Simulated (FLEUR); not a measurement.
# Li2CuO2: which magnetic order is lowest, part 2 of 3

Aim: find out whether Li2CuO2 carries moments, and which collinear order costs least.

FLEUR MaX-R8.1; LDA (VWN) with U = 6 eV on Cu d; all-electron FLAPW, Dirac cores, scalar-relativistic bands.

So far. Step 2 (Start 1: ferro +): After 22 cycles the largest moment stands at 0.668 μB.

## 3. Run 2 (antiferro q=(1/2,1/2,1/2) +-)

Another pattern of signs weighs the neighbour shells otherwise.

This order needs a doubled cell of 10 atoms. The mesh is halved along the doubled vector, so that both cells sample the same points. The k list default-1 (kpts.xml, not shown) is a Γ-centred 5×10×10 mesh.

File inp.xml:

```
<?xml version="1.0" encoding="UTF-8" standalone="no"?>
<fleurInput fleurInputVersion="0.39">
   <comment>
      Li2CuO2
   </comment>
   <calculationSetup>
      <cutoffs Kmax="4.4" Gmax="13.2" GmaxXC="13.2" numbands="0"/>
      <scfLoop itmax="130" minDistance="0.0001" maxIterBroyd="15" imix="Anderson" alpha="0.05" precondParam="0.0" spinf="2.0" sdNocoIR="T"/>
      <coreElectrons ctail="T" frcor="F" kcrel="0" coretail_lmax="0"/>
      <xcFunctional name="vwn" relativisticCorrections="F"/>
      <magnetism jspins="2"/>
      <soc l_soc="F" theta="0.0" phi="0.0" spav="F"/>
      <expertModes spex="0" secvar="F"/>
      <geometryOptimization l_f="F" forcealpha="1.0" forcemix="BFGS" epsdisp="0.00001" epsforce="0.00001"/>
      <ldaU l_linMix="F" mixParam="0.05" spinf="1.0"/>
   </calculationSetup>
   <cell>
      <bzIntegration valenceElectrons="50.0" mode="hist" fermiSmearingEnergy="0.00293995">
         <kPointListSelection listName="default-1"/>
         <xi:include xmlns:xi="http://www.w3.org/2001/XInclude" href="kpts.xml"> </xi:include>
      </bzIntegration>
      <xi:include xmlns:xi="http://www.w3.org/2001/XInclude" href="sym.xml"> </xi:include>
      <bulkLattice scale="1.0">
         <bravaisMatrix>
            <row-1>   -5.4050324561034113     6.9059474305669610    17.7207177608240372</row-1>
            <row-2>    0.0000000000000000     0.0000000000000000    17.7207177608240372</row-2>
            <row-3>    0.0000000000000000     6.9059474305669610     0.0000000000000000</row-3>
         </bravaisMatrix>
      </bulkLattice>
   </cell>
   <atomSpecies>
      <species name="Lithium (Li)" element="Li" atomicNumber="3">
         <mtSphere radius="1.79" gridPoints="593" logIncrement="0.016"/>
         <atomicCutoffs lmax="6" lnonsphr="4"/>
         <electronConfig flipSpins="F">
            <coreConfig>(1s1/2)</coreConfig>
            <valenceConfig>(2s1/2)</valenceConfig>
            <stateOccupation state="(2s1/2)" spinUp="0.500000" spinDown="0.500000"/>
         </electronConfig>
         <energyParameters s="2" p="2" d="3" f="4"/>
      </species>
      <species name="Copper (Cu1.000" element="Cu" atomicNumber="29">
         <mtSphere radius="1.81" gridPoints="599" logIncrement="0.02"/>
         <atomicCutoffs lmax="8" lnonsphr="6"/>
         <electronConfig flipSpins="F">
            <coreConfig>(1s1/2) (2s1/2) (2p1/2) (2p3/2) (3s1/2) (3p1/2) (3p3/2)</coreConfig>
            <valenceConfig>(4s1/2) (3d3/2) (3d5/2)</valenceConfig>
            <stateOccupation state="(4s1/2)" spinUp="1.0" spinDown="0.0"/>
         </electronConfig>
         <energyParameters s="4" p="4" d="3" f="4"/>
         <ldaU l="2" U="6.0" J="0.0" l_amf="F"/>
      </species>
      <species name="Copper (Cu-1.000" element="Cu" atomicNumber="29">
         <mtSphere radius="1.81" gridPoints="599" logIncrement="0.02"/>
         <atomicCutoffs lmax="8" lnonsphr="6"/>
         <electronConfig flipSpins="F">
            <coreConfig>(1s1/2) (2s1/2) (2p1/2) (2p3/2) (3s1/2) (3p1/2) (3p3/2)</coreConfig>
            <valenceConfig>(4s1/2) (3d3/2) (3d5/2)</valenceConfig>
            <stateOccupation state="(4s1/2)" spinUp="0.0" spinDown="1.0"/>
         </electronConfig>
         <energyParameters s="4" p="4" d="3" f="4"/>
         <ldaU l="2" U="6.0" J="0.0" l_amf="F"/>
      </species>
      <species name="Oxygen (O)" element="O" atomicNumber="8">
         <mtSphere radius="1.79" gridPoints="593" logIncrement="0.018"/>
         <atomicCutoffs lmax="6" lnonsphr="4"/>
         <electronConfig flipSpins="F">
            <coreConfig>(1s1/2)</coreConfig>
            <valenceConfig>(2s1/2) (2p1/2) (2p3/2)</valenceConfig>
            <stateOccupation state="(2p1/2)" spinUp="0.666667" spinDown="0.666667"/>
            <stateOccupation state="(2p3/2)" spinUp="1.333333" spinDown="1.333333"/>
         </electronConfig>
         <energyParameters s="2" p="2" d="3" f="4"/>
      </species>
   </atomSpecies>
   <atomGroups>
      <atomGroup species="Lithium (Li)">
         <relPos label="                   1">.0000000000 .2869000000 1.000/2.000</relPos>
         <relPos label="                   4">.0000000000 -.2869000000 1.000/2.000</relPos>
         <force calculate="T" relaxXYZ="TTT"/>
      </atomGroup>
      <atomGroup species="Lithium (Li)">
         <relPos label="                   2">1.000/2.000 .2869000000 1.000/2.000</relPos>
         <relPos label="                   3">1.000/2.000 -.2869000000 1.000/2.000</relPos>
         <force calculate="T" relaxXYZ="TTT"/>
      </atomGroup>
      <atomGroup species="Copper (Cu1.000">
         <relPos label="                   5">.0000000000 .0000000000 1.000/2.000</relPos>
         <force calculate="T" relaxXYZ="TTT"/>
      </atomGroup>
      <atomGroup species="Copper (Cu-1.000">
         <relPos label="                   6">1.000/2.000 .0000000000 1.000/2.000</relPos>
         <force calculate="T" relaxXYZ="TTT"/>
      </atomGroup>
      <atomGroup species="Oxygen (O)">
         <relPos label="                   7">.0000000000 .3577000000 .0000000000</relPos>
         <relPos label="                   9">.0000000000 -.3577000000 .0000000000</relPos>
         <force calculate="T" relaxXYZ="TTT"/>
      </atomGroup>
      <atomGroup species="Oxygen (O)">
         <relPos label="                   8">1.000/2.000 .3577000000 .0000000000</relPos>
         <relPos label="                  10">1.000/2.000 -.3577000000 .0000000000</relPos>
         <force calculate="T" relaxXYZ="TTT"/>
      </atomGroup>
   </atomGroups>
   <output dos="F" band="F" slice="F">
      <bandDOS minEnergy="-.5*Htr" maxEnergy="0.5*Htr" sigma="0.015" storeEVData="T"/>
      <plotting iplot="0" polar="F">
         <plot TwoD="T" vec1="  1.0  0.0  0.0" vec2="  0.0  1.0  0.0" vec3="  0.0  0.0  1.0" zero="  0.0  0.0  0.0" file="plot"/>
      </plotting>
      <moessbauerParams electricFieldGradient="F" isomerShift="F" coreHyperfine="F" valenceHyperfine="F"/>
   </output>
</fleurInput>
```

File crystal.txt:

```
Li2CuO2
&input film=F cartesian=F /
-2.86022000000  3.65447000000  9.37740000000
0.00000000000  0.00000000000  9.37740000000
0.00000000000  3.65447000000  0.00000000000
1.8897261246
1.0 1.0 1.0

10
3 0.00000000000  0.28690000000  0.50000000000
3 0.50000000000  0.28690000000  0.50000000000
3 0.50000000000  0.71310000000  0.50000000000
3 0.00000000000  0.71310000000  0.50000000000
29 0.00000000000  0.00000000000  0.50000000000 : 1.000
29 0.50000000000  0.00000000000  0.50000000000 : -1.000
8 0.00000000000  0.35770000000  0.00000000000
8 0.50000000000  0.35770000000  0.00000000000
8 0.00000000000  0.64230000000  0.00000000000
8 0.50000000000  0.64230000000  0.00000000000

&kpt div1=5 div2=10 div3=10 gamma=T /
```

On the command line:

```bash
$ OMP_NUM_THREADS=1 inpgen -f crystal.txt > inpgen.log  # inp.xml is then edited as shown
$ OMP_NUM_THREADS=1 mpirun -n 8 fleur_MPI > fleur.log
```

What it wrote:

```text
[banner, memory and clock lines left out]
Welcome to FLEUR        (www.flapw.de)
      MaX-Release 8.1          (www.max-centre.eu)

 ========== k-point set info ==========
 Selected k-point list: default-1
 k-point list type: mesh
 0 x 0 x 0
 Number of k points: 256

 ------------Calculation Setup---------------------------
 Number of PE/node        :            8
 Number of OMP-threads    :            1
 k-points in parallel     :            8
 pe's per k-point         :            1
 No of k-point loops      :           32
 Eigenvalue solver        :       lapack
 Number of basis functions:          968
 Approximate size of matrices (H+S) per k-point:         0.014 GB
 no density matrix found ... skipping LDA+U
Nuclear radius smaller than smallest radial mesh point for atom type 1 -- skipping its core isomer shift
Nuclear radius smaller than smallest radial mesh point for atom type 2 -- skipping its core isomer shift
 Reset of history
 Iteration:     1   Distance:      46.44990477 me/bohr^3
Nuclear radius smaller than smallest radial mesh point for atom type 1 -- skipping its core isomer shift
Nuclear radius smaller than smallest radial mesh point for atom type 2 -- skipping its core isomer shift
 Iteration:     2   Distance:      29.54634876 me/bohr^3
Nuclear radius smaller than smallest radial mesh point for atom type 1 -- skipping its core isomer shift
Nuclear radius smaller than smallest radial mesh point for atom type 2 -- skipping its core isomer shift
 Iteration:     3   Distance:      25.40045156 me/bohr^3
Nuclear radius smaller than smallest radial mesh point for atom type 1 -- skipping its core isomer shift
Nuclear radius smaller than smallest radial mesh point for atom type 2 -- skipping its core isomer shift
 Iteration:     4   Distance:      18.87779589 me/bohr^3
Nuclear radius smaller than smallest radial mesh point for atom type 1 -- skipping its core isomer shift
Nuclear radius smaller than smallest radial mesh point for atom type 2 -- skipping its core isomer shift
 Iteration:     5   Distance:      18.07478523 me/bohr^3
Nuclear radius smaller than smallest radial mesh point for atom type 1 -- skipping its core isomer shift
Nuclear radius smaller than smallest radial mesh point for atom type 2 -- skipping its core isomer shift
 Iteration:     6   Distance:       7.94391039 me/bohr^3
Nuclear radius smaller than smallest radial mesh point for atom type 1 -- skipping its core isomer shift
Nuclear radius smaller than smallest radial mesh point for atom type 2 -- skipping its core isomer shift
 Iteration:     7   Distance:       8.31095807 me/bohr^3
Nuclear radius smaller than smallest radial mesh point for atom type 1 -- skipping its core isomer shift
Nuclear radius smaller than smallest radial mesh point for atom type 2 -- skipping its core isomer shift
 Iteration:     8   Distance:       1.39108150 me/bohr^3
Nuclear radius smaller than smallest radial mesh point for atom type 1 -- skipping its core isomer shift
Nuclear radius smaller than smallest radial mesh point for atom type 2 -- skipping its core isomer shift
 Iteration:     9   Distance:       1.46756342 me/bohr^3
Nuclear radius smaller than smallest radial mesh point for atom type 1 -- skipping its core isomer shift
Nuclear radius smaller than smallest radial mesh point for atom type 2 -- skipping its core isomer shift
 Iteration:    10   Distance:       0.98476906 me/bohr^3
Nuclear radius smaller than smallest radial mesh point for atom type 1 -- skipping its core isomer shift
Nuclear radius smaller than smallest radial mesh point for atom type 2 -- skipping its core isomer shift
 Iteration:    11   Distance:       0.83608261 me/bohr^3
Nuclear radius smaller than smallest radial mesh point for atom type 1 -- skipping its core isomer shift
Nuclear radius smaller than smallest radial mesh point for atom type 2 -- skipping its core isomer shift
 Iteration:    12   Distance:       0.18749219 me/bohr^3
Nuclear radius smaller than smallest radial mesh point for atom type 1 -- skipping its core isomer shift
Nuclear radius smaller than smallest radial mesh point for atom type 2 -- skipping its core isomer shift
 Iteration:    13   Distance:       0.09083135 me/bohr^3
Nuclear radius smaller than smallest radial mesh point for atom type 1 -- skipping its core isomer shift
Nuclear radius smaller than smallest radial mesh point for atom type 2 -- skipping its core isomer shift
 Iteration:    14   Distance:       0.03093707 me/bohr^3
Nuclear radius smaller than smallest radial mesh point for atom type 1 -- skipping its core isomer shift
Nuclear radius smaller than smallest radial mesh point for atom type 2 -- skipping its core isomer shift
 Iteration:    15   Distance:       0.00363626 me/bohr^3
Nuclear radius smaller than smallest radial mesh point for atom type 1 -- skipping its core isomer shift
Nuclear radius smaller than smallest radial mesh point for atom type 2 -- skipping its core isomer shift
 Iteration:    16   Distance:       0.00353212 me/bohr^3
Nuclear radius smaller than smallest radial mesh point for atom type 1 -- skipping its core isomer shift
Nuclear radius smaller than smallest radial mesh point for atom type 2 -- skipping its core isomer shift
 Iteration:    17   Distance:       0.00305794 me/bohr^3
Nuclear radius smaller than smallest radial mesh point for atom type 1 -- skipping its core isomer shift
Nuclear radius smaller than smallest radial mesh point for atom type 2 -- skipping its core isomer shift
 Iteration:    18   Distance:       0.00188971 me/bohr^3
Nuclear radius smaller than smallest radial mesh point for atom type 1 -- skipping its core isomer shift
Nuclear radius smaller than smallest radial mesh point for atom type 2 -- skipping its core isomer shift
 Iteration:    19   Distance:       0.00036509 me/bohr^3
Nuclear radius smaller than smallest radial mesh point for atom type 1 -- skipping its core isomer shift
Nuclear radius smaller than smallest radial mesh point for atom type 2 -- skipping its core isomer shift
 Iteration:    20   Distance:       0.00007006 me/bohr^3

 ********************************************************************
 Run finished successfully
 Stop message:
   all done
 ********************************************************************

--- out.xml (last complete iteration) ---
<iteration numberForCurrentRun="   20" overallNumber="   20">
         [... left out ...]
         <bandgap value="1.8435172435" units="eV"/>
         <sumValenceSingleParticleEnergies value="-4.2972987908" units="Htr"/>
         <FermiEnergy value="0.1183652874" units="Htr"/>
         <valenceDensity>
            <mtCharges spin="1">
               <mtCharge atomType="1" total="0.1416939" s="0.0378515" p="0.0832936" d="0.0164822" f="0.0032472"/>
               <mtCharge atomType="2" total="0.1353657" s="0.0362219" p="0.0789295" d="0.0161848" f="0.0032150"/>
               <mtCharge atomType="3" total="4.7775388" s="0.0882654" p="0.0703409" d="4.6120628" f="0.0057211"/>
               <mtCharge atomType="4" total="4.1136387" s="0.0903383" p="0.0713536" d="3.9454480" f="0.0054987"/>
               <mtCharge atomType="5" total="2.7683920" s="0.8411480" p="1.9175822" d="0.0069436" f="0.0019591"/>
               <mtCharge atomType="6" total="2.9194782" s="0.8507177" p="2.0570282" d="0.0085430" f="0.0022934"/>
            </mtCharges>
            <mtCharges spin="2">
               <mtCharge atomType="1" total="0.1353657" s="0.0362219" p="0.0789295" d="0.0161848" f="0.0032150"/>
               <mtCharge atomType="2" total="0.1416939" s="0.0378515" p="0.0832936" d="0.0164822" f="0.0032472"/>
               <mtCharge atomType="3" total="4.1136387" s="0.0903383" p="0.0713536" d="3.9454480" f="0.0054987"/>
               <mtCharge atomType="4" total="4.7775388" s="0.0882654" p="0.0703409" d="4.6120628" f="0.0057211"/>
               <mtCharge atomType="5" total="2.9194782" s="0.8507177" p="2.0570282" d="0.0085430" f="0.0022934"/>
               <mtCharge atomType="6" total="2.7683920" s="0.8411480" p="1.9175822" d="0.0069436" f="0.0019591"/>
            </mtCharges>
            <spinDependentCharge spin="1" total="25.0000000" interstitial="4.1789630" mtSpheres="20.8210370"/>
            <spinDependentCharge spin="2" total="25.0000000" interstitial="4.1789630" mtSpheres="20.8210370"/>
            <totalCharge value="50.0000000000"/>
         </valenceDensity>
         [... left out ...]
         <magneticMomentsInMTSpheres units="muBohr">
            <globalMagMoment atomType="1" vec="0.00000   0.00000   0.00631"/>
            <localMagMoment atomType="1" vec="0.00000   0.00000   0.00631"/>
            <globalMagMoment atomType="2" vec="0.00000   0.00000  -0.00631"/>
            <localMagMoment atomType="2" vec="0.00000   0.00000  -0.00631"/>
            <globalMagMoment atomType="3" vec="0.00000   0.00000   0.66445"/>
            <localMagMoment atomType="3" vec="0.00000   0.00000   0.66445"/>
            <globalMagMoment atomType="4" vec="0.00000   0.00000  -0.66445"/>
            <localMagMoment atomType="4" vec="0.00000   0.00000  -0.66445"/>
            <globalMagMoment atomType="5" vec="0.00000   0.00000  -0.15107"/>
            <localMagMoment atomType="5" vec="0.00000   0.00000  -0.15107"/>
            <globalMagMoment atomType="6" vec="0.00000   0.00000   0.15107"/>
            <localMagMoment atomType="6" vec="0.00000   0.00000   0.15107"/>
         </magneticMomentsInMTSpheres>
         [... left out ...]
         <totalEnergy value="    -3633.8794337043" units="Htr">
            <sumOfEigenvalues value="    -2060.3582494907">
               <coreElectrons value="-2056.0609506999"/>
               <valenceElectrons value="-4.2972987908"/>
            </sumOfEigenvalues>
            <densityCoulombPotentialIntegral value="-5522.7309417445"/>
            <densityEffectivePotentialIntegral value="-5747.0215745750"/>
            <chargeDenXCDenIntegral value="-169.6070535576"/>
            <FockExchangeEnergyValence value="0.0000000000"/>
            <FockExchangeEnergyCore value="0.0000000000"/>
         [... left out ...]
            <dftUCorrection value="-1.6873713932"/>
            <tkbTimesEntropy value="0.0000000000"/>
            <freeEnergy value="-3633.8794337043"/>
            <extrapolationTo0K value="-3633.8794337043"/>
         </totalEnergy>
         [... left out ...]
         <ldaUDensityMatrixConvergence>
            <distance spin="1" distance="0.000002"/>
            <distance spin="2" distance="0.000002"/>
         </ldaUDensityMatrixConvergence>
         <densityConvergence units="me/bohr^3">
            <chargeDensity spin="1" distance="0.0000458468"/>
            <chargeDensity spin="2" distance="0.0000458467"/>
            <overallChargeDensity distance="0.0000700634"/>
            <spinDensity distance="0.0000591507"/>
         </densityConvergence>
      </iteration>
```

The job ended after 8.3 min (8 MPI ranks of AMD EPYC 7B13 (Zen 3), shared host; peak memory 1.4 GiB; 66 min of CPU time).

Spin moment in the muffin-tin sphere by atom:

```csv
atom,spin moment in the muffin-tin sphere (μB)
Li1,0.006
Li2,-0.006
Li3,-0.006
Li4,0.006
Cu5,0.664
Cu6,-0.664
O7,-0.151
O8,0.151
O9,-0.151
O10,0.151
```

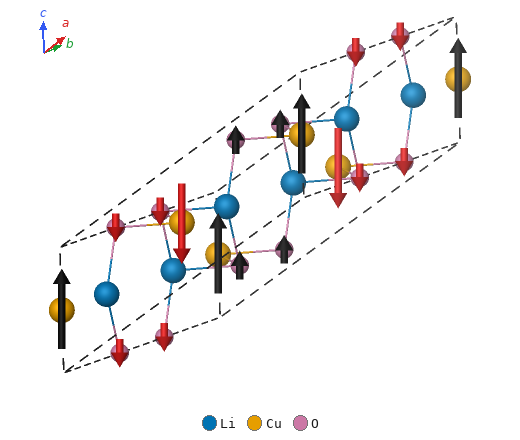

Spin moment in the muffin-tin sphere as arrows, the longest 0.664 μB. Up and down stand for the sign. Arrows give size and sign along the axis of quantisation, drawn up and down the page. Each arrow also spans its atom, so small moments look longer than they are. The two directions have two colours. Bonds to atoms that aren't drawn are left out. Some periodic images of atoms are drawn too.

Read from the output:

```yaml
free_energy: -98882.8968 eV
program_s_band_gap_on_this_mesh_in_a_metal_only_a_level_spacing: 1.844 eV
net_moment: 0 μB
final_state: antiferromagnetic
```

It lies 3.12 meV a seeded atom under the first start, and its largest moment is 0.664 μB against 0.668 μB.

## 4. The states side by side

Free energies are divided by the number of seeded atoms, so that cells of unlike size compare. Wavevectors q in the names are fractions of the primitive cell's reciprocal vectors.

Orders:

```csv
start,final state,typed order kept,energy over the lowest (meV a seeded atom),largest sphere moment (μB),net moment (μB a primitive cell),mesh matched,CPU time (s)
ferro +,ferromagnetic,yes,3.123,0.6677,1,yes,600.1
"antiferro q=(1/2,1/2,1/2) +-",antiferromagnetic,yes,0,0.6644,0,yes,3965
```

[end of part 2 of 3]

[Logs and program files are shortened in this print: banners, set-up blocks, solver, clock and traceback lines can be left out without a mark of their own.]

[Logs are printed without paths, hosts, clocks, repeated set-up lines and the standing remarks that a program may print on its own settings, such as how far it seeks lower states.]

[Hosts, paths, dates, database ids (printed as entryN), source tags and the programs' standing remarks are cut or masked in the printed files.]

[Where a cell is said to come from a database of computed structures, the database is the Materials Project.]
